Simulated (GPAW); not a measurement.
# CdTe: accuracy against cost in an optics calculation

Aim: the k-mesh of the sum at mesh points that the static response and the spectrum of CdTe need.

Calculated with GPAW 26.7.0; DFT, PBE, plane-wave PAW (GPAW data sets), scalar-relativistic, RPA, optical limit.

The database entry behind the starting cell differs from later determinations by our own check (an axis about 1.1 % short against later determinations), so it need not match the best structure at ambient conditions.

### Step 1. The starting structure

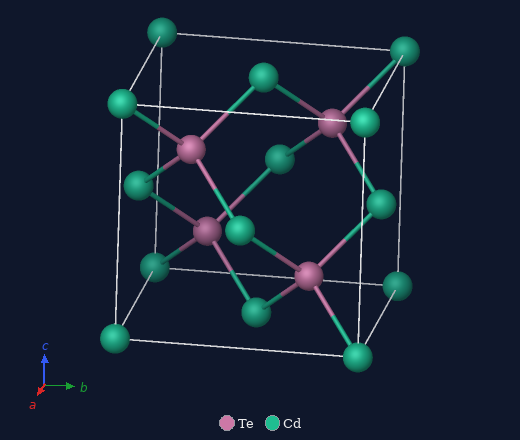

Start, viewed slightly off an axis; tellurium pink, cadmium teal. This picture shows the conventional cell, with its axes. Bonds to atoms that aren't drawn are left out. Some periodic images of atoms are drawn too.

### Step 2. Ground state

First the ground state: is it a metal or has it a gap?

The input, gs.py:

```python
from ase import Atoms
from ase.dft.bandgap import bandgap
from gpaw import GPAW, PW, FermiDirac

atoms = Atoms(['Te', 'Cd'],
              cell=[[0.000000000000, 3.205000000000, 3.205000000000],
                    [3.205000000000, 0.000000000000, 3.205000000000],
                    [3.205000000000, 3.205000000000, 0.000000000000]],
              scaled_positions=[[0.750000000000, 0.750000000000, 0.750000000000],
                                [0.000000000000, 0.000000000000, 0.000000000000]],
              pbc=[True, True, True])
atoms.calc = GPAW(mode=PW(550), xc='PBE', kpts={'size': (7, 7, 7), 'gamma': True},
                  occupations=FermiDirac(0.05), maxiter=150, txt='gs.txt')
print('energy (eV)', atoms.get_potential_energy())
print('Fermi level (eV)', atoms.calc.get_fermi_level())
print('valence electrons', atoms.calc.get_number_of_electrons())
print('gap (eV)', bandgap(atoms.calc, output=None)[0])
print('direct gap (eV)', bandgap(atoms.calc, direct=True, output=None)[0])
atoms.calc.write('gs.gpw')
```

On the command line:

```
> OMP_NUM_THREADS=1 python gs.py
```

Numbers of over 12 decimals in the logs are rounded to 6 here.

The log of the run:

```text
__  _  _
 | _ |_)|_||  |
 |__||  | ||/\| - 26.7.0

Versions:
  Python: 3.12.14
  ASE:    3.29.0
  Numpy:  2.5.5
  Scipy:  1.18.1
  Libxc:  7.0.0

Input parameters:
  mode=PW(ecut=550.0),
  kpts=MonkhorstPack(size=(7, 7, 7), gamma=True),
  maxiter=150,
  occupations=Occupations(name='fermi-dirac', width=0.05, fixmagmom=False),
  xc=XC(name='PBE')

Diagonalizing LCAO Hamiltonian
Converting LCAO to pw mode

[...]
|          1 |        -4.271 |     2.000 |
|          2 |        -4.271 |     2.000 |
[...]
|         11 |         8.660 |     0.000 |
|         12 |         8.660 |     0.000 |

Gap: 0.871 eV
Transition (v -> c):
  (s=0, k=0, n=8, [0.00, 0.00, 0.00]) -> (s=0, k=0, n=9, [0.00, 0.00, 0.00])
No difference between direct/indirect transitions

--- standard output ---
energy (eV) -5.009922
Fermi level (eV) 4.553544
valence electrons 18.0
gap (eV) 0.871307
direct gap (eV) 0.871307
[key lines of the parts left out:]
Converged in 9 steps
Free energy:      -5.009923
dipole moment: (-16.509095, -16.509095, -16.509095)  # |e|*Ang
```

It took 9.1 s on 1 thread of Arm Neoverse V1, shared host; peak memory 0.15 GiB.

There is a gap, 0.87 eV on this mesh (points off the mesh can give less), so no carriers' term is needed.

### Step 3. Bands for the response

At the fixed density, many empty bands are solved on the mesh of the response, since the spectrum sums over them.

The input, nscf.py:

```python
from ase.dft.bandgap import bandgap
from gpaw import GPAW, FermiDirac

calc = GPAW('gs.gpw').fixed_density(kpts={'size': (11, 11, 11), 'gamma': True}, nbands=52, convergence={'bands': 46},
                                    occupations=FermiDirac(0.001), txt='nscf.txt')
print('gap (eV)', bandgap(calc, output=None)[0])
print('direct gap (eV)', bandgap(calc, direct=True, output=None)[0])
print('top band over the Fermi level (eV)', min(calc.get_eigenvalues(kpt=k)[45] for k in range(len(calc.get_ibz_k_points()))) - calc.get_fermi_level())
calc.write('full.gpw', mode='all')
```

On the command line:

```
> OMP_NUM_THREADS=1 python nscf.py
```

The log of the run:

```text
Diagonalizing LCAO Hamiltonian
Converting LCAO to pw mode
convergence criteria:
- Maximum integral of absolute [eigenst]ate change: 4e-08 eV^2 / valence electron
maximum number of iterations: 150

SCF iterations
|iter     |      energy | eigst |  dens |
|iter:   1||             | +3.87 |       |
|iter:   2||             | +2.49 |       |
|iter:   3||             | +1.52 |       |
[...]
|iter:  13||             | -6.70 |       |
|iter:  14||             | -7.26 |       |
|iter:  15||             | -7.65c|       |
SCF steps: 15
  __  _  _
 | _ |_)|_||  |
 |__||  | ||/\| - 26.7.0

Versions:
  Python: 3.12.14
  ASE:    3.29.0
  Numpy:  2.5.5
  Scipy:  1.18.1
  Libxc:  7.0.0

Input parameters:
  mode=PW(ecut=550.0),
  convergence={'bands': 46},
  gpts=array([25, 25, 25]),
  kpts=MonkhorstPack(size=(11, 11, 11), gamma=True),
  maxiter=150,
  nbands=52,
  occupations=Occupations(name='fermi-dirac', width=0.001, fixmagmom=False),
  parallel={},
  xc=XC(name='PBE')

--- standard output ---
gap (eV) 0.871307
direct gap (eV) 0.871307
top band over the Fermi level (eV) 32.720576
```

Wall time 2.2 min (1 thread); peak memory 0.26 GiB.

### Step 4. Dielectric function, RPA

Transitions between filled and empty bands, summed over the zone, give the optical response, so mesh, band count and broadening shape it.

The induced potential is part of this response.

The input, df.py:

```python
from gpaw.response.df import DielectricFunction

df = DielectricFunction('full.gpw', frequencies={'type': 'nonlinear', 'domega0': 0.03, 'omega2': 8},
                        ecut=70,
                        eta=0.12,
                        nbands=46,
                        txt='df.txt')
for direction in ['x']:
    df.get_dielectric_function(xc='RPA', direction=direction, filename=f'df_{direction}.csv')
```

On the command line:

```
> OMP_NUM_THREADS=1 python df.py
```

The log of the run:

```text
Using integrator: PointIntegrator
NonLinearFrequencyDescriptor(from 0.000 to 47.253 eV, 458 points)
Nonperiodic BCs:  [False False False]
Using integrator: PointIntegrator
NonLinearFrequencyDescriptor(from 0.000 to 47.253 eV, 458 points)
Nonperiodic BCs:  [False False False]

Calculating chi0 body with:
    Ground state adapter containing:
    Number of spins: 1
    Number of kpoints: 1331
    Number of irreducible kpoints: 56
    Number of completely occupied states: 9
    Number of partially occupied states: 9

    Linear response parametrization:
    q_c: [0.0, 0.0, 0.0]
[...]
Calculating chi0 optical extensions with:
    Ground state adapter containing:
    Number of spins: 1
    Number of kpoints: 1331
    Number of irreducible kpoints: 56
    Number of completely occupied states: 9
    Number of partially occupied states: 9

    Linear response parametrization:
    Number of frequency points: 458
    Planewave cutoff: 70.0
    Number of bands: 46
    Number of planewaves: 89
    Broadening (eta): 0.12
Integrating chi0 head and wings.

Symmetries of q_c:
    Direct symmetries (Uq -> q): 24
    Indirect symmetries (TUq -> q): 24
In total 48 allowed symmetries.

56 groups of equivalent kpoints. 95.792637% reduction.

Integral kind: spectral function wings
```

Run time: 16 s. Hardware: 1 thread; peak memory 0.4 GiB.

The Im ε, E ∥ x has structure finer than the step of the table below, so its rows give means over 0.5 eV, whole bins alone (the curve runs from 0 to 14.0 eV). Peaks (eV: height): 2.66: 8.06, 3.22: 8.83, 4.61: 12.6, 5.08: 10.6, 6.33: 6.66.

Sum at mesh points, not converged in k; values under the direct gap are tails of Lorentzian lines. The Im ε, E ∥ x by photon energy; means over each step:

| photon energy (eV) | Im ε, E ∥ x |
| --- | --- |
| 0.5 | 0.360 |
| 1.0 | 1.27 |
| 1.5 | 1.89 |
| 2.0 | 2.49 |
| 2.5 | 5.25 |
| 3.0 | 6.56 |
| 3.5 | 6.43 |
| 4.0 | 6.90 |
| 4.5 | 10.6 |
| 5.0 | 9.71 |
| 5.5 | 5.41 |
| 6.0 | 6.09 |
| 6.5 | 5.52 |
| 7.0 | 3.71 |
| 7.5 | 3.13 |
| 8.0 | 2.32 |
| 8.5 | 1.86 |
| 9.0 | 1.52 |
| 9.5 | 1.24 |
| 10.0 | 1.26 |
| 10.5 | 0.932 |
| 11.0 | 0.932 |
| 11.5 | 0.901 |
| 12.0 | 0.783 |
| 12.5 | 0.650 |
| 13.0 | 0.704 |
| 13.5 | 0.703 |

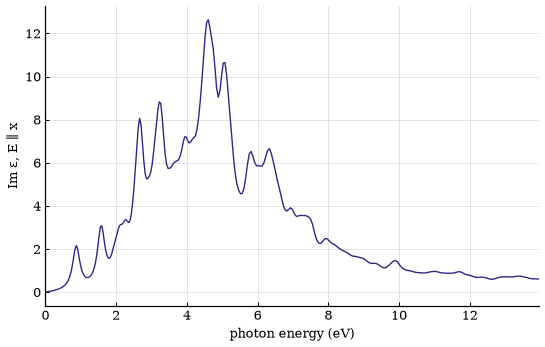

Im ε, E ∥ x against photon energy.

### Step 5. K-mesh of the sum at mesh points

A plain sum over mesh points converges slowly, because sharp features of the joint density of states are sampled at few places.

df.py is that of step 4.

Each run of this series follows a band step on its own mesh, and only the first axis is run.

```
k-mesh of the sum at mesh points  electronic dielectric constant ε∞, mean over x, y and z (by symmetry where fewer were run)  against the last (%)  curve against the last (%)     time  memory (GiB)
                           5×5×5                                                                                        14.3                +80.76                        60.5     31 s          0.39
                           6×6×6                                                                                       11.37                +43.69                        35.8     46 s          0.39
                           7×7×7                                                                                       9.883                +24.94                        31.3     57 s          0.39
                           8×8×8                                                                                       9.084                +14.84                        25.7     81 s          0.39
                           9×9×9                                                                                       8.625                 +9.04                        20.6     96 s          0.39
                        11×11×11                                                                                       8.175                 +3.34                        11.6  2.5 min           0.4
                        13×13×13                                                                                       7.993                 +1.04                         9.5  3.7 min           0.4
                        15×15×15                                                                                        7.91                 +0.00                         0.0  5.3 min          0.41
```

The curve's departure is the area between Im ε of a run and of the last, over the area under the last, as far as both reach. Times are for 1 thread of Arm Neoverse V1, shared host, the bands' step included.

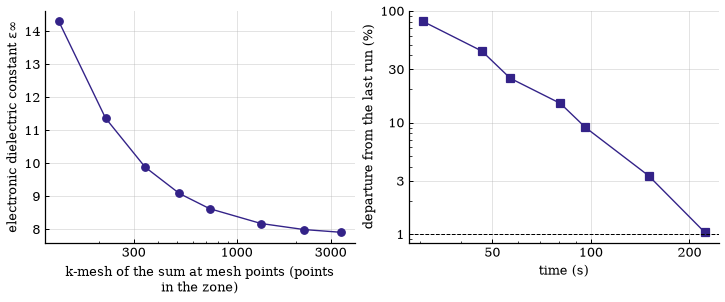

The result against the k-mesh of the sum at mesh points, and its departure from the last run against time; the dashed line marks 1 %.

The Im ε has structure finer than the step of the table below, so its rows give means over 1 eV, whole bins alone (the curve runs from 0 to 14.0 eV). Peaks (eV: height): 5×5×5 0.9: 21.1, 2.4: 17.0, 2.7: 17.2, 3.6: 8.28, 4.3: 20.9, 6.0: 9.95, 7.3: 6.61; 9×9×9 0.9: 3.77, 1.8: 4.48, 2.6: 6.70, 3.5: 8.21, 4.4: 13.1, 5.2: 9.37; 15×15×15 3.0: 8.08, 4.8: 12.4.

The runs together. Table of Im ε by photon energy; means over each step:

| photon energy (eV) | 5×5×5 | 9×9×9 | 15×15×15 |
| --- | --- | --- | --- |
| 1 | 6.97 | 1.45 | 0.935 |
| 2 | 5.52 | 3.32 | 2.60 |
| 3 | 6.77 | 6.47 | 6.76 |
| 4 | 11.3 | 7.79 | 7.24 |
| 5 | 6.46 | 8.81 | 8.99 |
| 6 | 5.51 | 5.65 | 6.08 |
| 7 | 4.33 | 3.95 | 4.01 |
| 8 | 2.90 | 2.47 | 2.34 |
| 9 | 1.31 | 1.50 | 1.52 |
| 10 | 0.898 | 1.15 | 1.14 |
| 11 | 1.05 | 0.922 | 0.934 |
| 12 | 0.744 | 0.767 | 0.773 |
| 13 | 0.773 | 0.723 | 0.689 |

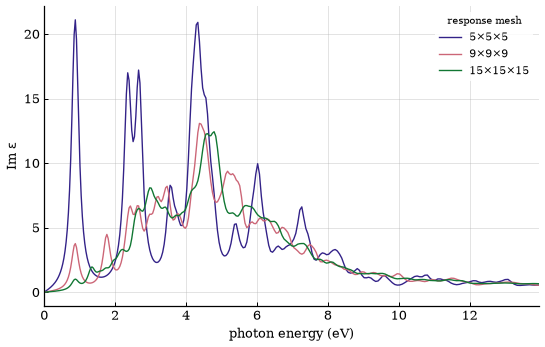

Im ε, plotted against photon energy.

The last two runs still differ by 1.0 %, so the k-mesh of the sum at mesh points isn't converged to 1 % within this series. The curve still moves by 9 % between the last two runs.

### Step 6. Summary of results

* k-mesh of the sum at mesh points: not converged (7.910, 5.3 min)

 Not converged here: k-mesh of the sum at mesh points. The cheapest run is off by 80.8 %. The other settings weren't varied here. Convergence concerns the numerics only. Excitons and phonon-assisted transitions are missing; PBE gaps are as a rule too small, which pulls the onset down and ε∞ up. Spin-orbit coupling is left out although heavy atoms are present. In this version of GPAW the matrix elements of the optical limit are incomplete, which can lower ε − 1 by up to a tenth where first-row anions or d states rule, and shift it by more in d metals. In the base run the sum runs over mesh points 0.15 Å⁻¹ apart with no interpolation, so peaks are partly noise of the mesh; over so small a direct gap single mesh points weigh heavily, so ε∞, n and their changes from run to run can be far off.

[Machine, clock and banner lines and Python warnings are left out of the logs.]

[Logs are printed without paths, hosts, clocks, repeated set-up lines and the standing remarks that a program may print on its own settings, such as how far it seeks lower states.]

[Hosts, paths, dates, database ids (printed as entryN), source tags and the programs' standing remarks are cut or masked in the printed files.]
